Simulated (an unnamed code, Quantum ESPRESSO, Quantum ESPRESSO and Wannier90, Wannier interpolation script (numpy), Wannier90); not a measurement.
## Ni: anomalous Hall and Nernst conductivities from Wannier functions

How large a transverse current does the Berry curvature of Ni drive, and how does it follow the filling?

Calculated with Quantum ESPRESSO and Wannier90; PBE, plane waves, spinors with spin–orbit coupling; Wannier interpolation.

**What experiment says.** Anomalous Hall conductivity: -646 S/cm (counted along the magnetisation); bulk nickel, as quoted in X. Wang, D. Vanderbilt, J. R. Yates and I. Souza, arXiv:0708.0858 (2007), Table II.

Most raw output is cut from this account.

## Step 1: The starting structure

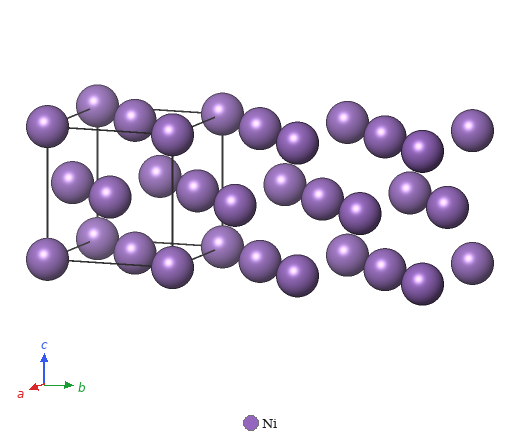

The cell as given, slightly off an axis (nickel purple). 1×3×1 cells are drawn. This picture shows the conventional cell, with its axes. Some periodic images of atoms are drawn too.

Coordinates:

```cif
data_structure
_symmetry_space_group_name_H-M 'P 1'
_symmetry_Int_Tables_number 1
_cell_length_a 2.4918
_cell_length_b 2.4918
_cell_length_c 2.4918
_cell_angle_alpha 60.000
_cell_angle_beta 60.000
_cell_angle_gamma 60.000
_cell_volume 10.94
loop_
_atom_site_label
_atom_site_type_symbol
_atom_site_fract_x
_atom_site_fract_y
_atom_site_fract_z
_atom_site_occupancy
Ni1 Ni 0.00000 0.00000 0.00000 1
```

The cell is taken from the Crystallography Open Database. 

## Step 2: Self-consistent run

Anomalous and spin Hall currents need spin–orbit coupling here, so the states are spinors from the start. The run fixes the density and the energy scale for the windows of the Wannier step. With the coupling on, the direction of the moments lowers the symmetry and decides which components may be finite.

Starting order: parallel moments, majority spin along (0.00, 0.00, 1.00).

File scf.in:

```
&control
  calculation = 'scf', prefix = 'w', outdir = './tmp', pseudo_dir = './pseudo'
/
&system
  ibrav = 0, nat = 1, ntyp = 1
  ecutwfc = 83
  occupations = 'smearing', smearing = 'fd', degauss = 0.003675
  nbnd = 29
  noncolin = .true., lspinorb = .true.
  starting_magnetization(1) = 0.067, angle1(1) = 0.0000, angle2(1) = 0.0000
/
&electrons
  conv_thr = 1e-09, mixing_beta = 0.4, mixing_mode = 'plain', electron_maxstep = 100
/
CELL_PARAMETERS angstrom
 0.00000000 1.76193500 1.76193500
 1.76193500 0.00000000 1.76193500
 1.76193500 1.76193500 0.00000000
ATOMIC_SPECIES
 Ni 1.0 Ni.upf
ATOMIC_POSITIONS crystal
 Ni 0.00000000 0.00000000 0.00000000
K_POINTS automatic
 10 10 10 0 0 0
```

The run is started by

```bash
$ OMP_NUM_THREADS=1 mpirun -n 16 pw.x -nk 8 -in scf.in > scf.out
```

Elapsed: 16 s, on 16 MPI ranks of Arm Neoverse N1, shared host.

Numbers from this step:

```
Fermi energy           : 18.50 eV
magnetization          : 0, 0, 0.72 μB
absolute magnetization : 0.82 μB
```

Spin moment in the sphere by atom:

| atom | x (μB) | y (μB) | z (μB) | size |
| --- | --- | --- | --- | --- |
| Ni1 | 0.000 | 0.000 | 0.764 | 0.764 |

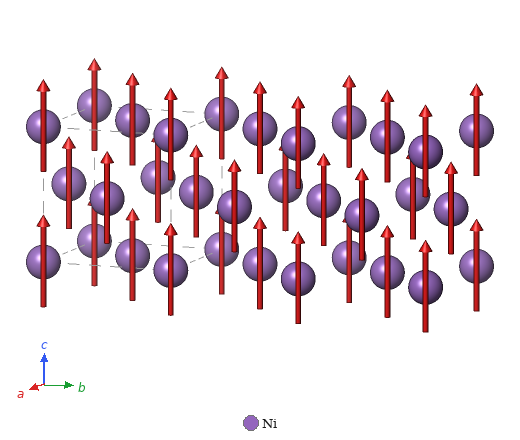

Spin moment in the sphere as arrows, the longest 0.764 μB. 1×3×1 conventional cells are drawn. Some periodic images of atoms are drawn too.

The run ends ferromagnetic, in the typed pattern.

## Step 3: Reference path

A path that lies mostly off the mesh serves as the test of the interpolation.

File bands.in:

```
&control
  calculation = 'bands', prefix = 'w', outdir = './tmp', pseudo_dir = './pseudo', verbosity = 'low'
/
&system
  ibrav = 0, nat = 1, ntyp = 1
  ecutwfc = 83
  occupations = 'smearing', smearing = 'fd', degauss = 0.003675
  nbnd = 29
  noncolin = .true., lspinorb = .true.
  starting_magnetization(1) = 0.067, angle1(1) = 0.0000, angle2(1) = 0.0000
/
&electrons
  conv_thr = 1e-09, mixing_beta = 0.4, mixing_mode = 'plain', electron_maxstep = 100, diago_full_acc = .true.
/
CELL_PARAMETERS angstrom
 0.00000000 1.76193500 1.76193500
 1.76193500 0.00000000 1.76193500
 1.76193500 1.76193500 0.00000000
ATOMIC_SPECIES
 Ni 1.0 Ni.upf
ATOMIC_POSITIONS crystal
 Ni 0.00000000 0.00000000 0.00000000
K_POINTS crystal_b
6
 0.00000000 0.00000000 0.00000000 10
 0.50000000 0.00000000 0.50000000 10
 0.62500000 0.25000000 0.62500000 10
 0.37500000 0.37500000 0.75000000 10
 0.00000000 0.00000000 0.00000000 10
 0.50000000 0.50000000 0.50000000 10
```

The run is started by

```bash
$ OMP_NUM_THREADS=1 mpirun -n 16 pw.x -nk 8 -in bands.in > bands.out
```

It took 6.6 s on 16 MPI ranks; 1.7 min of CPU time.

## Step 4: Non-self-consistent run

This interface needs every point of a uniform mesh, without symmetry, and many empty states for the outer window.

File nscf.in:

```
&control
  calculation = 'nscf', prefix = 'w', outdir = './tmp', pseudo_dir = './pseudo', verbosity = 'low'
/
&system
  ibrav = 0, nat = 1, ntyp = 1
  ecutwfc = 83
  occupations = 'smearing', smearing = 'fd', degauss = 0.003675
  nbnd = 46
  noncolin = .true., lspinorb = .true.
  starting_magnetization(1) = 0.067, angle1(1) = 0.0000, angle2(1) = 0.0000
  nosym = .true., noinv = .true.
/
&electrons
  conv_thr = 1e-09, mixing_beta = 0.4, mixing_mode = 'plain', electron_maxstep = 100, diago_full_acc = .true.
/
CELL_PARAMETERS angstrom
 0.00000000 1.76193500 1.76193500
 1.76193500 0.00000000 1.76193500
 1.76193500 1.76193500 0.00000000
ATOMIC_SPECIES
 Ni 1.0 Ni.upf
ATOMIC_POSITIONS crystal
 Ni 0.00000000 0.00000000 0.00000000
K_POINTS crystal
343
 0.0000000000 0.0000000000 0.0000000000 0.00291545
 0.0000000000 0.0000000000 0.1428571429 0.00291545
 0.0000000000 0.0000000000 0.2857142857 0.00291545
 ... (the rest of the uniform mesh)
```

The run is started by

```bash
$ OMP_NUM_THREADS=1 mpirun -n 16 pw.x -nk 8 -in nscf.in > nscf.out
```

It took 47 s on 16 MPI ranks; 12 min of CPU time.

## Step 5: Overlaps, projections and spin matrices

Overlaps between neighbouring points give spreads and the position operator; the spin matrices serve the spin current.

File pw2wan.in:

```
&inputpp
  outdir = './tmp', prefix = 'w', seedname = 'w'
  write_mmn = .true., write_amn = .true., write_spn = .true., spn_formatted = .true., write_uHu = .true.
/
```

The run is started by

```bash
$ OMP_NUM_THREADS=1 mpirun -n 16 pw2wannier90.x -in pw2wan.in > pw2wannier90.out
```

Elapsed: 58 s, on 16 MPI ranks; 15 min of CPU time.

## Step 6: Subspace and localisation

Wannier90 first disentangles the subspace, then fixes the gauge.

File w.win:

```
num_wann = 18
num_bands = 38
exclude_bands = 1-8
dis_win_max = 59.91
dis_froz_max = 21.5
dis_num_iter = 200
dis_conv_tol = 1e-7
dis_mix_ratio = 0.8
num_iter = 200
conv_tol = 1e-6
conv_window = 4
num_print_cycles = 50
guiding_centres = true
spinors = true
spn_formatted = true
write_u_matrices = true
begin projections
f=0.000000,0.000000,0.000000:s;p;d
end projections
begin unit_cell_cart
ang
 0.00000000 1.76193500 1.76193500
 1.76193500 0.00000000 1.76193500
 1.76193500 1.76193500 0.00000000
end unit_cell_cart
begin atoms_frac
Ni 0.00000000 0.00000000 0.00000000
end atoms_frac
mp_grid = 7 7 7
begin kpoints
 0.0000000000 0.0000000000 0.0000000000
 0.0000000000 0.0000000000 0.1428571429
 0.0000000000 0.0000000000 0.2857142857
 ... (the rest of the uniform mesh)
end kpoints
```

The run is started by

```bash
$ OMP_NUM_THREADS=1 mpirun -n 16 wannier90.x w > wannier90.out
```

Numbers from this step:

```
gauge-invariant spread : 10.50 Å²
diagonal spread        : 3.52e-5 Å²
off-diagonal spread    : 6.646 Å²
total spread           : 17.15 Å²
```

## Step 7: Check of the interpolation

Before any sum the model is held against the path.

File w.win:

```
(the same file with)
geninterp = true
```

The run is started by

```bash
$ OMP_NUM_THREADS=1 postw90.x w > geninterp.out
```

Wannier model against the run's bands. Electronic bands along the path, in eV, zero at the Fermi level; # counts the bands kept:

| point | #7 | #8 | #9 | #10 | #11 | #12 |
| --- | --- | --- | --- | --- | --- | --- |
| Γ | -1.68 | -1.64 | -1.35 | -1.34 | -0.64 | -0.64 |
| X | -0.59 | 0.09 | 0.41 | 0.42 | 2.14 | 2.21 |
| U | -1.21 | -0.88 | -0.49 | 0.14 | 5.74 | 5.97 |
| K | -1.21 | -0.89 | -0.48 | 0.14 | 5.74 | 5.97 |
| Γ | -1.68 | -1.64 | -1.35 | -1.34 | -0.64 | -0.64 |
| L | -0.76 | -0.71 | -0.38 | -0.30 | 0.16 | 0.20 |

The same for DFT:

```csv
point,#7,#8,#9,#10,#11,#12
Γ,-1.68,-1.64,-1.35,-1.34,-0.64,-0.64
X,-0.60,0.09,0.41,0.42,2.27,2.33
U,-1.21,-0.88,-0.49,0.14,5.57,5.81
K,-1.21,-0.89,-0.49,0.14,5.57,5.81
Γ,-1.68,-1.64,-1.35,-1.34,-0.64,-0.64
L,-0.77,-0.71,-0.47,-0.39,0.15,0.20
```

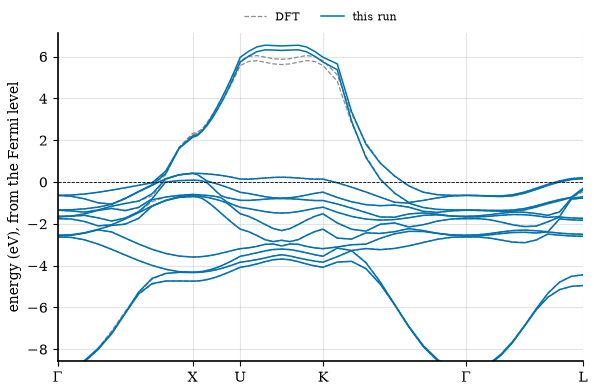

Electronic bands along the path; dashed: DFT.

This step gave:

- miss along the path near the Fermi energy, r.m.s.: 0.0128 eV
- miss along the path near the Fermi energy, largest: 0.0977 eV

## Step 8: Hall conductivity by postw90

postw90 sums the same curvature point by point at zero temperature, here on a coarse mesh as a check of size and sign.

File w.win:

```
(the same file with)
berry = true
berry_task = ahc
berry_kmesh = 63 63 63
berry_curv_adpt_kmesh = 5
berry_curv_adpt_kmesh_thresh = 100
fermi_energy_min = 17.5048
fermi_energy_max = 19.5048
fermi_energy_step = 0.1
```

The run is started by

```bash
$ OMP_NUM_THREADS=1 mpirun -n 16 postw90.x w > ahc.out
```

T = 0 K, mesh [63, 63, 63]. The anomalous Hall conductivity by shift of the Fermi energy, zero at the Fermi energy typed for the model:

```csv
shift of the Fermi energy (eV),yz = zx (S/cm),xy (S/cm)
-1.000,2.1,-1546
-0.900,15.9,-1763
-0.800,8.8,-2290
-0.700,12,-2321
-0.600,1,-862
-0.500,-1,-494
-0.400,0.3,-227
-0.300,-0.8,-4.6
-0.200,-0.2,363
-0.100,-5.3,886
0.000,-32.5,1673
0.100,-0.5,1449
0.200,-3.8,1393
0.300,-0.1,892
0.400,0,487
0.500,0,292
0.600,0,218
0.700,0,176
0.800,0,142
0.900,0,120
1.000,0,100
```

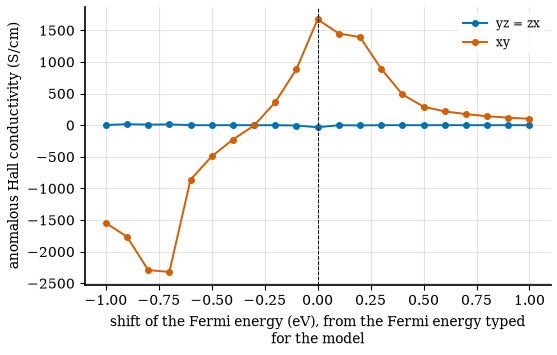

Anomalous Hall conductivity against shift of the Fermi energy.

The scan is centred on the Fermi energy typed for the model. At zero temperature and on this coarse mesh it is a rough check: at zero shift it gives (-32, -32, 1673) S/cm, and the dense sum at 300 K, made further on, gives (0, 0, 2138) at a Fermi energy moved by +16 meV.

## Step 9: Orbital magnetisation by postw90

The orbital magnetisation comes from the same model with one more set of matrix elements.

File w.win:

```
(the same file with)
berry = true
berry_task = morb
berry_kmesh = 77 77 77
fermi_energy = 18.5048
```

The run is started by

```bash
$ OMP_NUM_THREADS=1 mpirun -n 16 postw90.x w > morb.out
```

M_orb = (0.0000, 0.0000, -0.0558) μB a cell, in postw90's sign (it counts the electron's negative charge, so orbital angular momentum parallel to the spin gives a negative number along the spin axis). The atom-centred orbital moment of the model is 0.057 μB; the modern theory also counts itinerant currents.

## Step 10: Interpolation on dense meshes

Now the model is summed over the zone. Several meshes show the convergence; the finer ones use the symmetry of the state to skip equivalent points.

A script takes Wannier90's subspace and gauge as they are, with no iterations of its own, and reads the exact spin matrices. Pairs of states closer than 0.02 eV are damped in the spin and orbital sums (the key broadening serves the optics alone). Meshes are rounded to multiples of the Wannier mesh, and the results are averaged over the point group, which imposes its zeros and equalities. The key l_leaves_out drops the listed p shells from the orbital operator. Vectors are given as (σ_yz, σ_zx, σ_xy). The axis is that of the majority spin, which the programs print as a positive magnetization (up less down electrons); the magnetic moment of electrons points against their spin, so papers that count along it give the other sign.

File berry.in:

```
seed = w
model = wannier90
reduce_mesh = true
fermi_energy = 18.50481
temperature = 300
threads = 16
electrons = 10
moments = -0.000 -0.000 0.764
meshes = 49 49 49  105 105 105  154 154 154
outer_window = 9.16 59.91
frozen_window = 9.16 21.5
l_leaves_out = 2  # p shells of the metals
broadening = 0.2
plane = -0.0 -0.5 -0.5  0 1 0  0 0 1
plane_points = 61
node_window = 0.2
node_mesh = 14
```

The run is started by

```bash
$ python berry.py berry.in
```

Elapsed: 74 s, on 16 threads; peak memory 0.41 GiB.

The model follows the run's bands within 1.5 eV of the Fermi energy to 13 meV r.m.s. and 98 meV at worst, inside the 50 and 400 meV that were set as limits.

On the meshes from coarse to fine the Hall conductivity along the spin axis at 300 K reads 2175, 2258 and 2138 S/cm. The last step changes it by about 6 %.

On the meshes from coarse to fine the spin Hall component z:xy at 300 K reads 1261, 1288 and 1269 (hbar/e) S/cm. The last step changes it by about 1 %, so at the Fermi energy the sum has settled for this model.

T = 300 K, mesh [154, 154, 154]. The anomalous Hall conductivity, xy by shift of the Fermi energy, zero at the neutral filling:

| shift of the Fermi energy (eV) | anomalous Hall conductivity, xy (S/cm) |
| --- | --- |
| -1.4 | -697 |
| -1.2 | -787 |
| -1.0 | -1735 |
| -0.8 | -2702 |
| -0.6 | -918 |
| -0.4 | -198 |
| -0.2 | 476 |
| 0.0 | 2138 |
| 0.2 | 1262 |
| 0.4 | 468 |
| 0.6 | 214 |
| 0.8 | 139 |
| 1.0 | 98 |
| 1.2 | 73.0 |
| 1.4 | 56.5 |

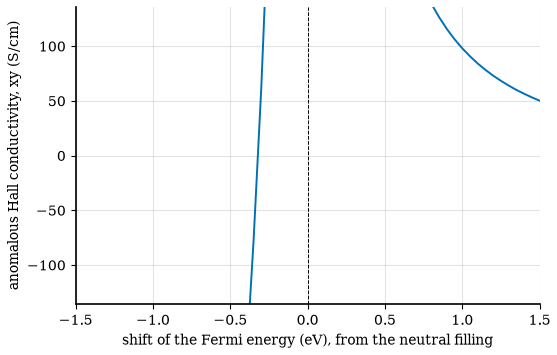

Anomalous Hall conductivity, xy, plotted against shift of the Fermi energy. Below 1 eV the curve runs off the scale.

T = 300 K, mesh [154, 154, 154]. The spin Hall conductivity, z:xy by shift of the Fermi energy, zero at the neutral filling:

```
shift of the Fermi energy (eV)  spin Hall conductivity, z:xy ((hbar/e) S/cm)
                         -1.50                                          -643
                         -1.25                                          -286
                         -1.00                                           229
                         -0.75                                           991
                         -0.50                                           248
                         -0.25                                           422
                          0.00                                          1269
                          0.25                                           694
                          0.50                                           245
                          0.75                                           159
                          1.00                                           117
                          1.25                                          90.7
                          1.50                                            73
```

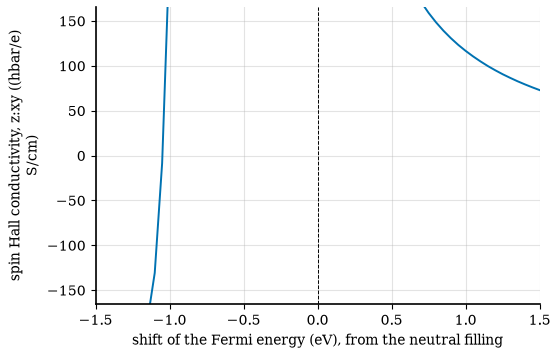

Spin Hall conductivity, z:xy against shift of the Fermi energy. Below 1 eV the curve runs off the scale.

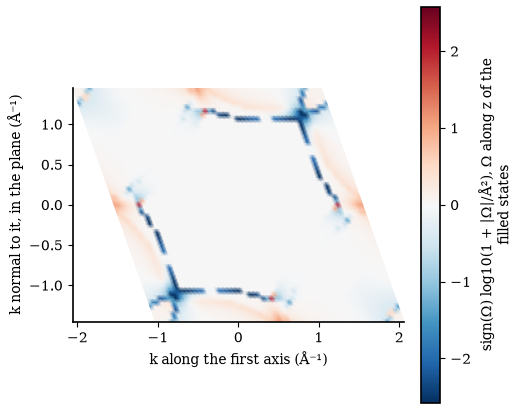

Sign(Ω) log10(1 + |Ω|/Å²), Ω along z of the filled states over k along [0.0, 1.0, 0.0] and k along [0.0, 0.0, 1.0].

(Continued in part 2 of 2.)

[Logs and program files are shortened in this print: banners, set-up blocks, solver, clock and traceback lines can be left out without a mark of their own.]

[Logs are printed without paths, hosts, clocks, repeated set-up lines and the standing remarks that a program may print on its own settings, such as how far it seeks lower states.]

[Hosts, paths, dates, database ids (printed as entryN), source tags and the programs' standing remarks are cut or masked in the printed files.]

[Where a cell is said to come from a database of computed structures, the database is the Materials Project.]

[Lattice constants of own cells that a recipe calls measured were typed without a cited source.]

[This study's Quantum ESPRESSO runs used version 7.5.]
